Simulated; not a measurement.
**SiC (F-43m): H_i (bond centre, by C), q = 0**

How does the lattice of SiC (F-43m) respond to H_i (bond centre, by C) at charge 0, and which states lie at the filling edge? The model is a cell of 54 host atoms with 1 H put in.

Main program and level: unnamed code; plane-wave PAW DFT, r2SCAN; relaxation and single points of a defect supercell.

### Step 1. Set-up

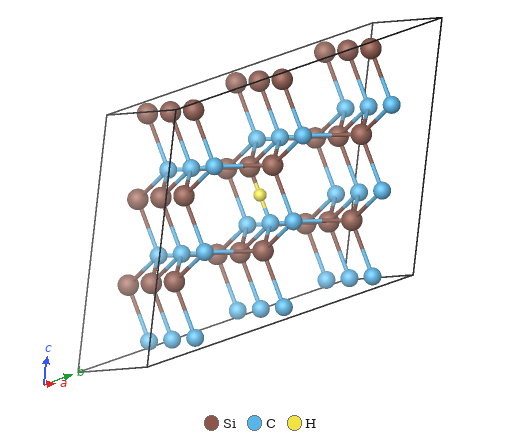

The starting structure, seen slightly off an axis (silicon brown, carbon blue, hydrogen yellow).

The cell holds 55 atoms: 27 Si, 27 C and 1 H. Its edges and angles: a = 9.242 Å, b = 9.242 Å, c = 9.242 Å, α = 60.0°, β = 60.0°, γ = 60.0°. It derives from SiC (space group F-43m). Nearest the centre at fractional (0.375, 0.375, 0.542): H55 at 0.00 Å, Si29 at 0.94 Å, C28 at 0.94 Å, C30 at 2.37 Å, C24 at 2.37 Å, C12 at 2.37 Å, Si33 at 2.37 Å, Si45 at 2.37 Å.

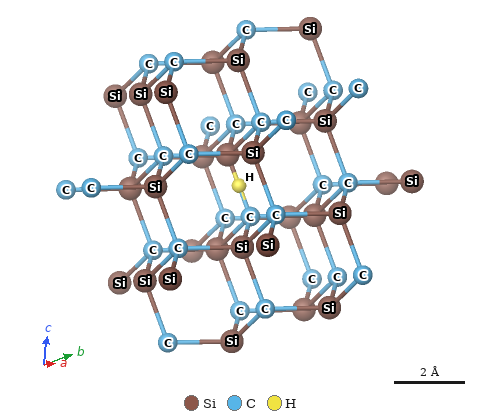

The atoms within 5 Å of the centre.

Known beforehand: the electronic dielectric constant, 7.06, and the static one, 10.43, computed on the host (DFPT, PBEsol, on the r2SCAN cell), and a cell off the functional's own equilibrium shifts the ionic part.

The cell's shortest repeat is 9.2 Å.

Spin is on, and the cell's moment is fixed at 1 μB.

### Step 2. Relaxation, r2SCAN

Random displacements of about 0.05 Å break the site symmetry at the start, so that the relaxation can reach a distorted minimum if there is one. Forces are taken on a 2×2×2 shifted mesh. The electron count is odd, so at least one spin is unpaired; this run locks the moment at 1 μB.

Input file q0_M1.relax/input.yaml:

```yaml
crystal:
  lattice:
    - [0.0, 6.53488873, 6.53488873]
    - [6.53488873, 0.0, 6.53488873]
    - [6.53488873, 6.53488873, 0.0]
  atoms:
    - { symbol: Si, position: [0.0, 0.0, 0.0] }
    - { symbol: C, position: [0.08333333, 0.08333333, 0.08333333] }
    - { symbol: Si, position: [0.0, 0.0, 0.33333333] }
    - { symbol: C, position: [0.08333333, 0.08333333, 0.41666667] }
    - { symbol: Si, position: [0.0, 0.0, 0.66666667] }
    - { symbol: C, position: [0.08333333, 0.08333333, 0.75] }
    - { symbol: Si, position: [0.0, 0.33333333, 0.0] }
    - { symbol: C, position: [0.08333333, 0.41666667, 0.08333333] }
    - { symbol: Si, position: [0.0, 0.33333333, 0.33333333] }
    - { symbol: C, position: [0.08333333, 0.41666667, 0.41666667] }
    - { symbol: Si, position: [0.0, 0.33333333, 0.66666667] }
    - { symbol: C, position: [0.08333333, 0.41666667, 0.75] }
    - { symbol: Si, position: [0.0, 0.66666667, 0.0] }
    - { symbol: C, position: [0.08333333, 0.75, 0.08333333] }
    - { symbol: Si, position: [0.0, 0.66666667, 0.33333333] }
    - { symbol: C, position: [0.08333333, 0.75, 0.41666667] }
    - { symbol: Si, position: [0.0, 0.66666667, 0.66666667] }
    - { symbol: C, position: [0.08333333, 0.75, 0.75] }
    - { symbol: Si, position: [0.33333333, 0.0, 0.0] }
    - { symbol: C, position: [0.41666667, 0.08333333, 0.08333333] }
    - { symbol: Si, position: [0.33333333, 0.0, 0.33333333] }
    - { symbol: C, position: [0.41666667, 0.08333333, 0.41666667] }
    - { symbol: Si, position: [0.33333333, 0.0, 0.66666667] }
    - { symbol: C, position: [0.41666667, 0.08333333, 0.75] }
    - { symbol: Si, position: [0.33333333, 0.33333333, 0.0] }
    - { symbol: C, position: [0.41666667, 0.41666667, 0.08333333] }
    - { symbol: Si, position: [0.33333333, 0.33333333, 0.33333333] }
    - { symbol: C, position: [0.41666667, 0.41666667, 0.41666667] }
    - { symbol: Si, position: [0.33333333, 0.33333333, 0.66666667] }
    - { symbol: C, position: [0.41666667, 0.41666667, 0.75] }
    - { symbol: Si, position: [0.33333333, 0.66666667, 0.0] }
    - { symbol: C, position: [0.41666667, 0.75, 0.08333333] }
    - { symbol: Si, position: [0.33333333, 0.66666667, 0.33333333] }
    - { symbol: C, position: [0.41666667, 0.75, 0.41666667] }
    - { symbol: Si, position: [0.33333333, 0.66666667, 0.66666667] }
    - { symbol: C, position: [0.41666667, 0.75, 0.75] }
    - { symbol: Si, position: [0.66666667, 0.0, 0.0] }
    - { symbol: C, position: [0.75, 0.08333333, 0.08333333] }
    - { symbol: Si, position: [0.66666667, 0.0, 0.33333333] }
    - { symbol: C, position: [0.75, 0.08333333, 0.41666667] }
    - { symbol: Si, position: [0.66666667, 0.0, 0.66666667] }
    - { symbol: C, position: [0.75, 0.08333333, 0.75] }
    - { symbol: Si, position: [0.66666667, 0.33333333, 0.0] }
    - { symbol: C, position: [0.75, 0.41666667, 0.08333333] }
    - { symbol: Si, position: [0.66666667, 0.33333333, 0.33333333] }
    - { symbol: C, position: [0.75, 0.41666667, 0.41666667] }
    - { symbol: Si, position: [0.66666667, 0.33333333, 0.66666667] }
    - { symbol: C, position: [0.75, 0.41666667, 0.75] }
    - { symbol: Si, position: [0.66666667, 0.66666667, 0.0] }
    - { symbol: C, position: [0.75, 0.75, 0.08333333] }
    - { symbol: Si, position: [0.66666667, 0.66666667, 0.33333333] }
    - { symbol: C, position: [0.75, 0.75, 0.41666667] }
    - { symbol: Si, position: [0.66666667, 0.66666667, 0.66666667] }
    - { symbol: C, position: [0.75, 0.75, 0.75] }
    - { symbol: H, position: [0.375, 0.375, 0.541667] }
  host:
    repeats: [3, 3, 3]
    atoms:
      - { symbol: Si, position: [0.0, 0.0, 0.0] }
      - { symbol: C, position: [0.25, 0.25, 0.25] }
basis:
  ecutwfc: 500
  xc_grid: 2
hamiltonian:
  xc: r2scan
  pseudopotentials: { kind: paw, paw: { folder: soft_1 } }
kpoints:
  mp_grid: { grid: [2, 2, 2], shift: [0.5, 0.5, 0.5] }
magnetization:
  spin_polarized: true
  initial_magnetization: 1
  spin_locking: { lock_magnetization: hard }
scf:
  occupations: { method: fixed }
  max_iter: 60
output:
  forces: true
  charged_corrections:
    epsilon: 7.06
    static_epsilon: 10.43
    defect_position: [0.375, 0.375, 0.541667]
relax:
  f_tol: 0.02
  max_steps: 80
  random_displacement: { amplitude: 0.05, seed: 2477 }
checkpoint:
  write: "../q0_M1.relax.run"
  compress: false
  write_wavefunctions: true
  write_every: 100000
```

The run is started by

```
$ dft run input.yaml --threads 4 --pin off --max-ram 7536MiB --backend cpu --events-out ev --progress --plain --runs-dir out
```

Numbers of over 12 decimals in the logs are rounded to 6 here.

What it wrote:

```text
[... repeated set-up lines and file paths are left out, and long positions are rounded to six places ...]
Warning: This run holds its total moment fixed (magnetization.spin_locking.lock_magnetization: hard) and mixes its density by anderson or broyden (scf.mixing.algorithm, typed or taken by auto). [...]
Engine: dft, aarch64-unknown-linux-gnu
Pseudopotentials: kind: paw
Pseudopotential: Si, paw, valence charge 4, recommended cutoff 500 eV (meta_gga), soft_1/Si.paw
Pseudopotential: C, paw, valence charge 4, recommended cutoff 500 eV (meta_gga), soft_1/C.paw
Pseudopotential: H, paw, valence charge 1, recommended cutoff 500 eV (meta_gga), soft_1/H.paw
Functional definition: r2SCAN
  parameter k0 = 0.174
  parameter k1 = 0.065
  parameter a1 = 4.9479
  exchange = r2scan_x(k0 = k0, k1 = k1, a1 = a1)
  correlation = r2scan_c
Crystal: 55 atoms, lattice volume = 558.142 Å³
Basis set: ecut = 500 eV, 14163 PW (Γ), exchange–correlation on 144×144×144 points (8 copies of the dense FFT grid, shifted against one another)
Bands: 164, of which v1, the nominal top of the filled ones, is band 109 counted from 1 (108 counted from 0)
Symmetry: 1 space group operations
k-points: 4 of 8 (time reversal used)
Non-local potential: Si, projectors of the file, l = 0: 2, l = 1: 2, l = 2: 1
Non-local potential: C, projectors of the file, l = 0: 2, l = 1: 2, l = 2: 1
Non-local potential: H, projectors of the file, l = 0: 2, l = 1: 1
PAW form: soft (Blöchl's): semilocal exchange-correlation on the pseudo side does not see the compensation charge
PAW frozen core: Si, regenerated for the run's functional (the file was generated under x = pbe(κ = 0.804, μ = 0.219515), c = pbe(β = 0.066725))
PAW frozen core: C, regenerated for the run's functional (the file was generated under x = pbe(κ = 0.804, μ = 0.219515), c = pbe(β = 0.066725))
PAW one-centre angular grid: Si, 302 points (default); XC on 160 Gauss nodes
PAW one-centre angular grid: C, 302 points (default); XC on 219 of its mesh's 2255 points in the sphere
PAW one-centre angular grid: H, 302 points (default); XC on 160 Gauss nodes
Initial density: superposition of atomic densities (chi_scale 0.1, normalization cell)
Starting moments: Σ|m| = 1 μB on 55 of 55 sites
Initial wavefunctions: pseudopotential atomic-orbital guess
Functional: x = r2scan, c = r2scan; τ floored in thin density (d = 2e-4 eV/Å³)
SCF iter   1: F=—  HF=-24105.673969 eV  |F-HF|=—  |Δ(HF+E_count)|=         —  Δρ=7.37e-2 (↑7.24e-2 ↓7.37e-2)  dr2=1.46e2  dr2_τ=3.82e0  dr2_m=4.60e-3  M=1.000 μB ∫|m|=1.000 μB  β_m=1.20  ethr=3.10e-3  ⟨swp⟩=5.0  Hψ=4572  notcnv=0  defer=424
preconditioner: auto → Resta (q_TF=auto, 2.331 Å⁻¹)  ε∞=3.8  [insulator: Δε(μ)=0.133 eV  Ē_g=13.684 eV  n_scr=112 (ndim 8)  ℏωp=23.0 eV  f_vac=0.000  ε∞_Penn≈3.8]
spin=Collinear: Resta preconditioning applied to the charge; magnetization (m = ρ↑ − ρ↓) channel mixes plain (no charge-response kernel on spin).
SCF iter   2: F=—  HF=-24077.154596 eV  |F-HF|=—  |Δ(HF+E_count)|=    2.85e1  Δρ=4.30e-2 (↑4.28e-2 ↓4.30e-2)  dr2=4.80e1  dr2_τ=2.08e-1  dr2_m=8.82e-5  M=1.000 μB ∫|m|=1.019 μB  β_m=1.20  ethr=3.10e-3  ⟨swp⟩=3.0  Hψ=2316  notcnv=0  defer=421  κ⁻¹=1.0e0(r=1)
SCF iter   3: F=—  HF=-24067.954739 eV  |F-HF|=—  |Δ(HF+E_count)|=    9.20e0  Δρ=1.63e-2 (↑1.63e-2 ↓1.63e-2)  dr2=3.99e0  dr2_τ=2.08e-2  dr2_m=4.16e-5  M=1.000 μB ∫|m|=1.053 μB  β_m=1.20  ethr=3.10e-3  ⟨swp⟩=3.0  Hψ=2083  notcnv=0  defer=423  κ⁻¹=6.1e-2(r=2)
SCF iter   4: F=—  HF=-24068.301434 eV  |F-HF|=—  |Δ(HF+E_count)|=   3.47e-1  Δρ=1.06e-2 (↑1.06e-2 ↓1.06e-2)  dr2=1.41e0  dr2_τ=8.15e-3  dr2_m=1.50e-5  M=1.000 μB ∫|m|=1.049 μB  β_m=1.20  ethr=1.84e-3  ⟨swp⟩=2.8  Hψ=2251  notcnv=0  defer=425  κ⁻¹=3.6e-3(r=3)
SCF iter   5: F=—  HF=-24068.522224 eV  |F-HF|=—  |Δ(HF+E_count)|=   2.21e-1  Δρ=1.35e-3 (↑1.35e-3 ↓1.33e-3)  dr2=2.71e-2  dr2_τ=5.28e-4  dr2_m=5.07e-5  M=1.000 μB ∫|m|=1.038 μB  β_m=1.20  ethr=6.51e-4  ⟨swp⟩=2.0  Hψ=1806  notcnv=0  defer=424  κ⁻¹=5.6e-5(r=4)
SCF iter   6: F=—  HF=-24068.522682 eV  |F-HF|=—  |Δ(HF+E_count)|=   4.57e-4  Δρ=7.18e-4 (↑7.03e-4 ↓7.18e-4)  dr2=8.54e-3  dr2_τ=8.69e-5  dr2_m=1.77e-5  M=1.000 μB ∫|m|=1.042 μB  β_m=1.20  ethr=1.25e-5  ⟨swp⟩=2.0  Hψ=1802  notcnv=0  defer=428  κ⁻¹=3.8e-5(r=5)
SCF iter   7: F=—  HF=-24068.523696 eV  |F-HF|=—  |Δ(HF+E_count)|=   1.01e-3  Δρ=2.80e-4 (↑2.71e-4 ↓2.80e-4)  dr2=1.19e-3  dr2_τ=8.45e-6  dr2_m=2.01e-6  M=1.000 μB ∫|m|=1.042 μB  β_m=1.20  ethr=3.93e-6  ⟨swp⟩=2.4  Hψ=2199  notcnv=0  defer=428  κ⁻¹=3.8e-6(r=6)
SCF iter   8: F=—  HF=-24068.523887 eV  |F-HF|=—  |Δ(HF+E_count)|=   1.91e-4  Δρ=1.56e-4 (↑1.50e-4 ↓1.56e-4)  dr2=3.65e-4  dr2_τ=2.10e-6  dr2_m=2.19e-6  M=1.000 μB ∫|m|=1.041 μB  β_m=1.20  ethr=5.47e-7  ⟨swp⟩=2.5  Hψ=1670  notcnv=0  defer=428  κ⁻¹=2.3e-6(r=7)
SCF iter   9: F=—  HF=-24068.524046 eV  |F-HF|=—  |Δ(HF+E_count)|=   1.60e-4  Δρ=3.70e-5 (↑3.70e-5 ↓3.69e-5)  dr2=1.98e-5  dr2_τ=1.96e-7  dr2_m=2.49e-7  M=1.000 μB ∫|m|=1.041 μB  β_m=1.20  ethr=1.68e-7  ⟨swp⟩=2.0  Hψ=1749  notcnv=0  defer=428  κ⁻¹=1.5e-7(r=8)
SCF iter  10: F=—  HF=-24068.524049 eV  |F-HF|=—  |Δ(HF+E_count)|=   3.13e-6  Δρ=2.20e-5 (↑2.16e-5 ↓2.20e-5)  dr2=6.23e-6  dr2_τ=8.45e-8  dr2_m=5.45e-8  M=1.000 μB ∫|m|=1.041 μB  β_m=1.20  ethr=4.61e-9  ⟨swp⟩=4.0  Hψ=3948  notcnv=0  κ⁻¹=1.1e-7(r=8)
SCF iter  11: F=-24068.524049 eV  HF=-24068.524049 eV  |F-HF|=2.08e-7  |Δ(HF+E_count)|=   4.38e-7  Δρ=6.52e-6 (↑6.17e-6 ↓6.52e-6)  dr2=6.33e-7  dr2_τ=5.33e-9  dr2_m=1.49e-8  M=1.000 μB ∫|m|=1.041 μB  ethr=2.87e-9  ⟨swp⟩=4.0  Hψ=3582  notcnv=0
SCF 1 converged in 11 iterations: F = -24068.524049 eV  dr2 = 6.33e-7
  greatest PAW one-centre occupation: 0.685 electrons in one spin orbital (limit 2), on the C atom at site 27 (counted from 0), in its partial waves of l = 0
relax step   1: F+E_penalty+E_count = -24068.52404913 eV  Δ(F+E_penalty+E_count) = +0.000e0 eV  max|allowed force component| = 2.501e1 eV/Å  Δτ_max = 0.0000 Å  (11 SCF iters, dr2 threshold 1.00e-5 eV, accepted)
[... the SCF cycles and remarks between the steps are left out from here to the last step ...]
relax step   2: F+E_penalty+E_count = -24075.00898587 eV  Δ(F+E_penalty+E_count) = -6.485e0 eV  max|allowed force component| = 1.085e1 eV/Å  Δτ_max = 0.1180 Å  (8 SCF iters, dr2 threshold 1.00e-4 eV, accepted)
relax step   3: F+E_penalty+E_count = -24076.49362702 eV  Δ(F+E_penalty+E_count) = -1.485e0 eV  max|allowed force component| = 7.410e0 eV/Å  Δτ_max = 0.1524 Å  (7 SCF iters, dr2 threshold 1.00e-4 eV, accepted)
[...]
relax step   7: F+E_penalty+E_count = -24078.90447538 eV  Δ(F+E_penalty+E_count) = -6.607e-3 eV  max|allowed force component| = 4.958e-2 eV/Å  Δτ_max = 0.0285 Å  (8 SCF iters, dr2 threshold 1.77e-6 eV, accepted)
relax step   8: F+E_penalty+E_count = -24078.90494323 eV  Δ(F+E_penalty+E_count) = -4.679e-4 eV  max|allowed force component| = 2.217e-2 eV/Å  Δτ_max = 0.0408 Å  (9 SCF iters, accepted)
SCF iter   1: F=—  HF=-24078.905183 eV  |F-HF|=—  |Δ(HF+E_count)|=         —  Δρ=2.07e-4 (↑1.99e-4 ↓2.07e-4)  dr2=4.04e-4  dr2_τ=3.40e-5  dr2_m=3.39e-7  M=1.000 μB ∫|m|=1.097 μB  β_m=1.20  ethr=1.84e-6  ⟨swp⟩=5.0  Hψ=2613  notcnv=0  defer=428
SCF iter   2: F=—  HF=-24078.905236 eV  |F-HF|=—  |Δ(HF+E_count)|=   5.26e-5  Δρ=1.47e-4 (↑1.47e-4 ↓1.47e-4)  dr2=2.07e-4  dr2_τ=2.35e-6  dr2_m=8.76e-9  M=1.000 μB ∫|m|=1.097 μB  β_m=1.20  ethr=1.86e-7  ⟨swp⟩=2.0  Hψ=1814  notcnv=0  defer=428  κ⁻¹=1.0e0(r=1)
SCF iter   3: F=—  HF=-24078.905271 eV  |F-HF|=—  |Δ(HF+E_count)|=   3.53e-5  Δρ=6.02e-5 (↑6.02e-5 ↓6.02e-5)  dr2=3.34e-5  dr2_τ=3.73e-7  dr2_m=1.13e-8  M=1.000 μB ∫|m|=1.097 μB  β_m=1.20  ethr=9.53e-8  ⟨swp⟩=2.8  Hψ=1685  notcnv=0  defer=391  κ⁻¹=1.7e-1(r=2)
SCF iter   4: F=—  HF=-24078.905039 eV  |F-HF|=—  |Δ(HF+E_count)|=   2.32e-4  Δρ=1.18e-5 (↑1.18e-5 ↓1.12e-5)  dr2=2.25e-6  dr2_τ=9.94e-9  dr2_m=2.64e-9  M=1.000 μB ∫|m|=1.097 μB  β_m=1.20  ethr=1.54e-8  ⟨swp⟩=2.0  Hψ=1691  notcnv=0  defer=389  κ⁻¹=2.8e-3(r=3)
SCF iter   5: F=—  HF=-24078.905039 eV  |F-HF|=—  |Δ(HF+E_count)|=   7.25e-8  Δρ=3.53e-6 (↑3.42e-6 ↓3.53e-6)  dr2=1.68e-7  dr2_τ=1.82e-9  dr2_m=5.76e-9  M=1.000 μB ∫|m|=1.097 μB  β_m=1.20  ethr=1.04e-9  ⟨swp⟩=2.0  Hψ=1574  notcnv=0  defer=389  κ⁻¹=4.4e-4(r=4)
SCF iter   6: F=—  HF=-24078.905039 eV  |F-HF|=—  |Δ(HF+E_count)|=   4.48e-8  Δρ=2.24e-6 (↑2.11e-6 ↓2.24e-6)  dr2=6.54e-8  dr2_τ=9.59e-10  dr2_m=3.27e-10  M=1.000 μB ∫|m|=1.097 μB  β_m=1.20  ethr=4.61e-11  ⟨swp⟩=4.0  Hψ=3704  notcnv=0  κ⁻¹=2.1e-4(r=5)
SCF iter   7: F=—  HF=-24078.905039 eV  |F-HF|=—  |Δ(HF+E_count)|=   3.11e-8  Δρ=7.75e-7 (↑7.75e-7 ↓7.12e-7)  dr2=6.20e-9  dr2_τ=1.27e-10  dr2_m=2.81e-10  M=1.000 μB ∫|m|=1.097 μB  β_m=1.20  ethr=3.01e-11  ⟨swp⟩=3.1  Hψ=3067  notcnv=0  κ⁻¹=3.0e-5(r=6)
SCF iter   8: F=-24078.905039 eV  HF=-24078.905039 eV  |F-HF|=1.14e-9  |Δ(HF+E_count)|=   7.28e-9  Δρ=3.73e-7 (↑3.70e-7 ↓3.73e-7)  dr2=1.94e-9  dr2_τ=2.39e-11  dr2_m=1.35e-11  M=1.000 μB ∫|m|=1.097 μB  ethr=2.86e-12  ⟨swp⟩=3.5  Hψ=2787  notcnv=0
SCF 9 converged in 8 iterations: F = -24078.905039 eV  dr2 = 1.94e-9
relax step   9: F+E_penalty+E_count = -24078.90503899 eV  Δ(F+E_penalty+E_count) = -9.576e-5 eV  max|allowed force component| = 5.707e-3 eV/Å  Δτ_max = 0.0149 Å  (8 SCF iters, accepted)
NSCF: frozen V_eff on 4 k-points
the band table was solved once a step of the walk had ended and its energy, with any forces and stress, was formed, with the checks that follow a solve (7746 applications of the Hamiltonian). They found nothing against the state; [...]
iter 1 solved again at ethr=1.00e-12 eV; its pass at ethr=3.10e-3 eV (dr2=1.95e-9 eV) is discarded
SCF iter   1: F=—  HF=-24078.905039 eV  |F-HF|=—  |Δ(HF+E_count)|=         —  Δρ=3.74e-7 (↑3.70e-7 ↓3.74e-7)  dr2=1.95e-9  dr2_τ=2.39e-11  dr2_m=1.35e-11  M=1.000 μB ∫|m|=1.097 μB  β_m=1.20  ethr=1.00e-12  ⟨swp⟩=2.0  Hψ=4435  notcnv=0
SCF iter   2: F=-24078.905039 eV  HF=-24078.905039 eV  |F-HF|=6.80e-10  |Δ(HF+E_count)|=  6.33e-10  Δρ=2.76e-7 (↑2.76e-7 ↓2.76e-7)  dr2=1.11e-9  dr2_τ=1.24e-11  dr2_m=6.10e-13  M=1.000 μB ∫|m|=1.097 μB  ethr=1.00e-12  ⟨swp⟩=2.0  Hψ=1903  notcnv=0
SCF 10 converged in 2 iterations: F = -24078.905039 eV  dr2 = 1.11e-9
NSCF: frozen V_eff on 4 k-points
the band table was solved once a step of the walk had ended and its energy, with any forces and stress, was formed, with the checks that follow a solve (4907 applications of the Hamiltonian). They found nothing against the state; [...]
SCF converged after 2 iterations
Stability not checked: this state was not tested for a lower state beside it, because the mixer in use, unlike msr1, does not test its closes by its own steps (another_mixer; see scf.mixing.algorithm and scf.lower_state_search)
Magnetization: 1.0000 μB (109.0000 up, 108.0000 down)
Absolute magnetization: 1.1004 μB (∫|ρ↑−ρ↓|, with the PAW one-centre terms)
Spin contamination: 0.0054 ħ² per cell (⟨S²⟩ above its minimum at these occupations)
Per-site moments (μB) at R_I (Å): [(0.00196773, 0.776092), (0.00735018, 0.774567), (0.00303725, 0.774567), [... 52 left out ...]
Free energy (F): -24078.905039 eV
Harris-Foulkes:  -24078.905039 eV  (|F-HF|=6.80e-10)
Internal energy: -24078.905039 eV  (E = F + TS)
E sigma→0 (E₀):  -24078.905039 eV
Fermi energy:    11.007020 (↑ 11.007020, ↓ 9.251182) eV
--- Per-component energies (eV) ---
  E_band       = 688.351652
  E_kinetic    = 3638.645068
  E_local      = -2594.670163  (includes V_loc(G=0)·N_el)
  E_nonlocal   = 1190.853693
  E_hartree    = 879.802803
  E_xc         = -2752.148455
  E_vxc        = -3200.046099  (∫ρ·V_xc dr)
  E_paw        = -16739.530514  (= ΣΔE_a)
  E_vpaw       = -255.190381  (= ΣTr[D̂ρ^β])
  E_aug_tail   = 0.000302  (compensation charges beyond the density's cutoff)
  E_vtau       = 149.153629  (kinetic-family band-sum trace: ∫τ·v_τ [+ j·A + Jᵃ·Aᵃ] dr)
  E_ewald      = -7699.125184
  E_core_change = -2.732589  (= ΣΔE_core)
  E_smearing   = -0.000000  (= −TS)
  E_closure    = -0.000000  (closes the sum)
  Σ components = -24078.905039   (vs F -24078.905039, Δ=0.00e0)
--- Forces (eV/Å), atoms counted from 1 ---
  atom   1  Si     0.00122456     0.00130220     0.00150341
  atom   2  C     -0.00090800    -0.00095159    -0.00157844
  [... 9 atoms left out ...]
  atom  12  C      0.00201419    -0.00059036    -0.00270399
  [... 11 atoms left out ...]
  atom  24  C     -0.00066584     0.00035766    -0.00443949
  [... 2 atoms left out ...]
  atom  27  Si    -0.00428359    -0.00325471    -0.00297481
  atom  28  C      0.00110522    -0.00088180    -0.00038314
  atom  29  Si     0.00120114     0.00395695    -0.00245970
  atom  30  C      0.00316099     0.00062477     0.00052423
  [... 2 atoms left out ...]
  atom  33  Si     0.00200719    -0.00400052     0.00561246
  [... 11 atoms left out ...]
  atom  45  Si    -0.00295557     0.00337704     0.00328937
  [... 1 atom left out ...]
  atom  47  Si     0.00044364     0.00021558    -0.00035140
  [... 7 atoms left out ...]
  atom  55  H      0.00016097    -0.00155869     0.00224208
  max |Σ_I F_I| component: 5.73e-3 eV/Å
--- Band table (eV; the first three rows and the last of 8) ---
  k-point 0 ↑: bands = ["-6.7838", "-5.6961", "-5.1231", "-5.0035", [... 156 left out ...] "18.2705", "18.3733", "18.3935", "18.4436"]
  k-point 1 ↑: bands = ["-6.4215", "-6.0584", "-5.6801", "-5.3417", [... 156 left out ...] "18.0523", "18.1128", "18.2441", "18.2863"]
  [... further k-points left out ...]
--- Relaxed structure (9 steps of the walk, 9 accepted, 0 SCFs on fresh bases) ---
  F+E_penalty+E_count = -24078.90503899 eV   max|allowed force component| = 5.707e-3 eV/Å
  atoms:
    - { symbol: Si, position: [0.000449, -0.000310, -0.000119] }
    - { symbol: C, position: [0.082544, 0.081653, 0.085146] }
    [... 9 atoms left out ...]
    - { symbol: C, position: [0.077363, 0.418965, 0.751910] }
    [... 11 atoms left out ...]
    - { symbol: C, position: [0.418956, 0.076756, 0.753070] }
    [... 2 atoms left out ...]
    - { symbol: Si, position: [0.334775, 0.333630, 0.324229] }
    - { symbol: C, position: [0.429661, 0.426633, 0.381579] }
    - { symbol: Si, position: [0.306955, 0.307919, 0.745550] }
    - { symbol: C, position: [0.419420, 0.418878, 0.751728] }
    [... 2 atoms left out ...]
    - { symbol: Si, position: [0.334005, 0.671451, 0.327963] }
    [... 11 atoms left out ...]
    - { symbol: Si, position: [0.674735, 0.333622, 0.324305] }
    [... 1 atom left out ...]
    - { symbol: Si, position: [0.668283, 0.333048, 0.664749] }
    [... 7 atoms left out ...]
    - { symbol: H, position: [0.391406, 0.360455, 0.523431] }
```

Run time: 7.6 min. Hardware: 4 threads of Arm Neoverse V2, shared host; peak memory 3.3 GiB.

[end of part 1 of 2]

[Logs are printed without paths, hosts, clocks, repeated set-up lines and the standing remarks that a program may print on its own settings, such as how far it seeks lower states.]

[Hosts, paths, dates, database ids (printed as entryN), source tags and the programs' standing remarks are cut or masked in the printed files.]

[A defect's name tells the site on which it was built; relaxed atoms can leave that site.]

[For some hosts the program warned that the k-mesh of the response run may be too coarse for force constants and the static dielectric constant; such warnings are not shown here.]
